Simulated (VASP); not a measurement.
# Shielding tensors and field gradients of Ac2O3

Wanted: the shieldings and field gradients at the nuclei of Ac2O3. The cell has space group P-3m1. The start is a cell from a database of measured crystal structures.

Calculated with VASP 6.6.1; LDA; plane waves and PAW (Ac, O), in the first sound run; inputs show where later runs differ.

The database entry behind the starting cell is an old determination (1949), so it need not match the best structure at ambient conditions.

### Step 1. Starting point

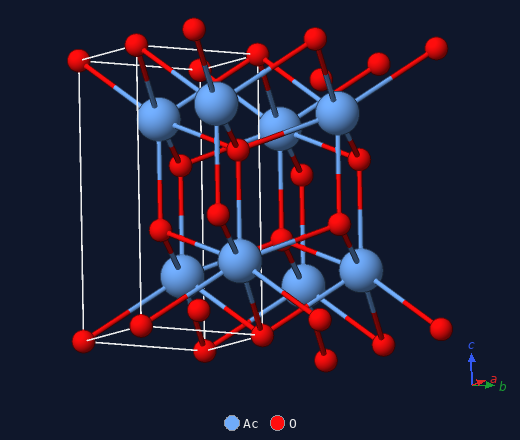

The starting structure, seen slightly off an axis (actinium blue, oxygen red). 2×2×1 cells are drawn. Bonds to atoms that aren't drawn are left out. Some periodic images of atoms are drawn too.

Structure file:

```cif
data_structure
_symmetry_space_group_name_H-M 'P 1'
_symmetry_Int_Tables_number 1
_cell_length_a 4.0800
_cell_length_b 4.0800
_cell_length_c 6.3000
_cell_angle_alpha 90.000
_cell_angle_beta 90.000
_cell_angle_gamma 120.000
_cell_volume 90.82
loop_
_atom_site_label
_atom_site_type_symbol
_atom_site_fract_x
_atom_site_fract_y
_atom_site_fract_z
_atom_site_occupancy
Ac1 Ac 0.66667 0.33333 0.76500 1
Ac2 Ac 0.33333 0.66667 0.23500 1
O3 O 0.66667 0.33333 0.37000 1
O4 O 0.33333 0.66667 0.63000 1
O5 O 0.00000 0.00000 0.00000 1
```

### Step 2. Ground state

A ground-state run shows first whether the cell has a gap, which the response steps need; its size sets how fine their mesh has to be.

INCAR reads:

```
SYSTEM = Ac2O3
PREC = Accurate
ENCUT = 520
EDIFF = 1E-07
NELM = 100
ISMEAR = 0
SIGMA = 0.01
LREAL = .FALSE.
ALGO = Normal
GGA = CA
NBANDS = 26
LASPH = .TRUE.
LORBIT = 11
LWAVE = .FALSE.
LCHARG = .FALSE.
KPAR = 8
```

POSCAR reads:

```
Ac2O3
1.0
    4.0800000000      0.0000000000      0.0000000000
   -2.0400000000      3.5333836474      0.0000000000
    0.0000000000      0.0000000000      6.3000000000
Ac O
2 3
Direct
    0.6666666667      0.3333333333      0.7650000000
    0.3333333333      0.6666666667      0.2350000000
    0.6666666667      0.3333333333      0.3700000000
    0.3333333333      0.6666666667      0.6300000000
    0.0000000000      0.0000000000      0.0000000000
```

KPOINTS reads:

```
Automatic mesh
0
Gamma
5 5 3
0 0 0
```

The projector-augmented-wave data sets are Ac and O (PBE family, release 64).

Started as:

```console
$ mpirun -np 8 vasp_std
```

The program printed:

```text
[banner, memory and clock lines left out]
running    8 mpi-ranks, on    1 nodes
 distrk:  each k-point on    1 cores,    8 groups
 distr:  one band on    1 cores,    1 groups

 POSCAR found type information on POSCAR AcO
 POSCAR found :  2 types and       5 ions
|                                                                             |
|           W    W    AA    RRRRR   N    N  II  N    N   GGGG   !!!           |
|           W    W   A  A   R    R  NN   N  II  NN   N  G    G  !!!           |
|           W    W  A    A  R    R  N N  N  II  N N  N  G       !!!           |
|           W WW W  AAAAAA  RRRRR   N  N N  II  N  N N  G  GGG   !            |
|           WW  WW  A    A  R   R   N   NN  II  N   NN  G    G                |
|           W    W  A    A  R    R  N    N  II  N    N   GGGG   !!!           |
|                                                                             |
|     For optimal performance we recommend to set                             |
|       NCORE = 2 up to number-of-cores-per-socket                            |
|     NCORE specifies how many cores store one orbital (NPAR=cpu/NCORE).      |
|     This setting can greatly improve the performance of VASP for DFT.       |
|     The default, NCORE=1 might be grossly inefficient on modern             |
|     multi-core architectures or massively parallel machines. Do your        |
|     Unfortunately you need to use the default for GW and RPA                |
|     calculations (for HF NCORE is supported but not extensively tested      |
|     yet).                                                                   |
|                                                                             |

|                                                                             |
|               ----> ADVICE to this user running VASP <----                  |
|                                                                             |
|     You enforced a specific xc type in the INCAR file but a different       |
|     [... a line on the potential file left out ...]
|     I HOPE YOU KNOW WHAT YOU ARE DOING!                                     |
|                                                                             |

 LDA part: xc-table for (Slater(with rela. corr.)+CA(PZ))
 , standard interpolation
 POSCAR, INCAR and KPOINTS ok, starting setup
 FFT: planning ... GRIDC
 FFT: planning ... GRID_SOFT
 FFT: planning ... GRID
 WAVECAR not read
 entering main loop
       N       E                     dE             d eps       ncg     rms          rms(c)
DAV:   1     0.502678606180E+03    0.50268E+03   -0.16794E+04   624   0.148E+03
DAV:   2     0.626262345560E+02   -0.44005E+03   -0.43162E+03   728   0.413E+02
DAV:   3    -0.437647666994E+02   -0.10639E+03   -0.99012E+02  1060   0.179E+02
DAV:   4    -0.492818216335E+02   -0.55171E+01   -0.55040E+01   960   0.441E+01
DAV:   5    -0.494739980052E+02   -0.19218E+00   -0.19203E+00  1176   0.756E+00    0.262E+01
DAV:   6    -0.436266197955E+02    0.58474E+01   -0.39751E+01   670   0.331E+01    0.226E+01
DAV:   7    -0.435768841299E+02    0.49736E-01   -0.49118E+00   928   0.144E+01    0.128E+01
DAV:   8    -0.435055912831E+02    0.71293E-01   -0.99674E-01   792   0.631E+00    0.192E+00
DAV:   9    -0.434588494980E+02    0.46742E-01   -0.23496E-01   792   0.309E+00    0.341E-01
DAV:  10    -0.434612703253E+02   -0.24208E-02   -0.35963E-02   976   0.104E+00    0.190E-01
DAV:  11    -0.434614405524E+02   -0.17023E-03   -0.62438E-03   904   0.570E-01    0.113E-01
DAV:  12    -0.434612581026E+02    0.18245E-03   -0.17228E-03   960   0.294E-01    0.320E-02
DAV:  13    -0.434612705441E+02   -0.12441E-04   -0.19584E-04   800   0.884E-02    0.244E-02
DAV:  14    -0.434612626688E+02    0.78753E-05   -0.41546E-05  1008   0.434E-02    0.780E-03
DAV:  15    -0.434612624654E+02    0.20340E-06   -0.10938E-05   912   0.197E-02    0.355E-03
DAV:  16    -0.434612625055E+02   -0.40115E-07   -0.98566E-07   888   0.616E-03
   1 F= -.43461263E+02 E0= -.43461263E+02  d E =-.280964E-13
```

Elapsed: 8.4 s, on 8 MPI ranks of Intel Xeon 6975P-C (Granite Rapids), shared host; peak memory 1.6 GiB; 49 s of CPU time.

The logs omit lines about the potential files and the build; timing stands in the text.

OUTCAR, selected parts (step 2):

```text
ion  position               nearest neighbor table
   1  0.667  0.333  0.765-   3 2.49   4 2.50   4 2.50   4 2.50   5 2.78   5 2.78   5 2.78
   2  0.333  0.667  0.235-   4 2.49   3 2.50   3 2.50   3 2.50   5 2.78   5 2.78   5 2.78
   3  0.667  0.333  0.370-   1 2.49   2 2.50   2 2.50   2 2.50
   4  0.333  0.667  0.630-   2 2.49   1 2.50   1 2.50   1 2.50
   5  0.000  0.000  0.000-   1 2.78   2 2.78   2 2.78   1 2.78   1 2.78   2 2.78

  LATTYP: Found a hexagonal cell.
 ALAT       =     4.0800000000
 C/A-ratio  =     1.5441176471

 Subroutine GETGRP returns: Found 12 space group operations
 (whereof 12 operations were pure point group operations)

The static configuration has the point symmetry D_3d.

 Found     12 irreducible k-points:

   k-points           NKPTS =     12   k-points in BZ     NKDIM =     12   number of bands    NBANDS=     26

   dimension x,y,z NGX =    30 NGY =   30 NGZ =   48
   dimension x,y,z NGXF=    60 NGYF=   60 NGZF=   96

   ENCUT  =  520.0 eV  38.22 Ry    6.18 a.u.   7.59  7.59 11.71*2*pi/ulx,y,z

   NELECT =      40.0000    total number of electrons

 k-points in reciprocal lattice and weights: Automatic mesh
   0.00000000  0.00000000  0.00000000       0.013
   0.20000000 -0.00000000  0.00000000       0.080
   0.40000000 -0.00000000  0.00000000       0.080
   0.20000000  0.20000000  0.00000000       0.080
   0.40000000  0.20000000  0.00000000       0.080
   0.00000000  0.00000000  0.33333333       0.027
   0.20000000 -0.00000000  0.33333333       0.080
   0.00000000  0.20000000  0.33333333       0.080
   0.40000000 -0.00000000  0.33333333       0.080
   0.00000000  0.40000000  0.33333333       0.080
   0.20000000  0.20000000  0.33333333       0.160
   0.40000000  0.20000000  0.33333333       0.160

 average (electrostatic) potential at core
       1 -69.3844       2 -69.3844       3 -67.8941       4 -67.8941       5 -68.0201

 E-fermi :   4.5403

 k-point     1 :       0.0000    0.0000    0.0000
  band No.  band energies     occupation
    ...
     16       2.6145      2.00000
     17       2.6145      2.00000
     18       3.8221      2.00000
     19       3.8221      2.00000
     20       4.2712      2.00000
     21       8.0267      0.00000
     22       9.0429      0.00000
     23       9.0429      0.00000
     24       9.8589      0.00000
     25      10.3101      0.00000
    ...

 k-point     2 :       0.2000   -0.0000    0.0000
  band No.  band energies     occupation
    ...
     16       2.9101      2.00000
     17       3.1436      2.00000
     18       3.6714      2.00000
     19       3.9708      2.00000
     20       4.0468      2.00000
     21       8.6032      0.00000
     22       9.2606      0.00000
     23       9.3464      0.00000
     24       9.5349      0.00000
     25      10.7159      0.00000
    ...

 k-point     3 :       0.4000   -0.0000    0.0000
  band No.  band energies     occupation
    ...
     16       3.5855      2.00000
     17       3.7206      2.00000
     18       3.9941      2.00000
     19       4.1019      2.00000
     20       4.1847      2.00000
     21       7.9657      0.00000
     22       9.4857      0.00000
     23      10.3062      0.00000
     24      10.6119      0.00000
     25      10.9830      0.00000
    ...

  Total       -3.5293594     -3.5293594     -4.1554184      0.0000000     -0.0000000      0.0000000
  in kB      -62.2608387    -62.2608387    -73.3050395      0.0000000     -0.0000000      0.0000000
  external PRESSURE =     -65.9422389 kB  Pullay stress =       0.0000000 kB

  energy-cutoff  :      520.00
  volume of cell :       90.82
      direct lattice vectors                 reciprocal lattice vectors
     4.080000000  0.000000000  0.000000000     0.245098039  0.141507419  0.000000000
    -2.040000000  3.533383647  0.000000000     0.000000000  0.283014838  0.000000000
     0.000000000  0.000000000  6.300000000     0.000000000  0.000000000  0.158730159

 POSITION                                       TOTAL-FORCE (eV/Angst)
 -----------------------------------------------------------------------------------
      2.04000      1.17779      4.81950        -0.000000      0.000000     -1.799906
     -0.00000      2.35559      1.48050        -0.000000      0.000000      1.799906
      2.04000      1.17779      2.33100         0.000000     -0.000000     -0.919656
     -0.00000      2.35559      3.96900        -0.000000      0.000000      0.919656
      0.00000      0.00000      0.00000        -0.000000      0.000000      0.000000
 -----------------------------------------------------------------------------------
    total drift:                                0.000000      0.000000     -0.000000

  FREE ENERGIE OF THE ION-ELECTRON SYSTEM (eV)
  ---------------------------------------------------
  free  energy   TOTEN  =       -43.4612625055 eV

  energy  without entropy=      -43.4612625055  energy(sigma->0) =      -43.46126251

 total charge
# of ion       s       p       d       f       tot
--------------------------------------------------
    1        2.055   5.646   0.529   0.195   8.426
    2        2.055   5.646   0.529   0.195   8.426
    3        1.552   3.424   0.000   0.000   4.976
    4        1.552   3.424   0.000   0.000   4.976
    5        1.544   3.367   0.000   0.000   4.912
--------------------------------------------------
tot          8.759  21.507   1.058   0.391  31.716

[... 3 further parts left out ...]
```

The gap is read on the k-mesh alone, so it is an upper bound where the band edges lie off the mesh. The PAW data sets were made with PBE, a small mismatch for LDA.

A gap read on the k-mesh alone can miss the band edges.

Numbers from this step:

```yaml
free_energy_toten: -43.46 eV
fermi_energy: 4.540 eV
pressure: -6.594 GPa
gap_on_the_k_mesh: 3.474 eV
least_direct_gap_on_the_k_mesh: 3.734 eV
```

The cell has a gap of 3.47 eV on this mesh and a pressure of -6.6 GPa, which holds the misfit of the given cell and coordinates with this functional, and any error of cutoff, mesh and data sets. Spin-orbit coupling is left out, which can shift or reorder these edges. Forces of up to 1.8 eV/Å remain in these settings, which points to faulty coordinates in the entry.

(Part 1 of 3 ends here.)

[Lines on the potential files, build, host, timing and source positions are cut from VASP's logs without a mark.]

[Logs are printed without paths, hosts, clocks, repeated set-up lines and the standing remarks that a program may print on its own settings, such as how far it seeks lower states.]

[Hosts, paths, dates, database ids (printed as entryN), source tags and the programs' standing remarks are cut or masked in the printed files.]
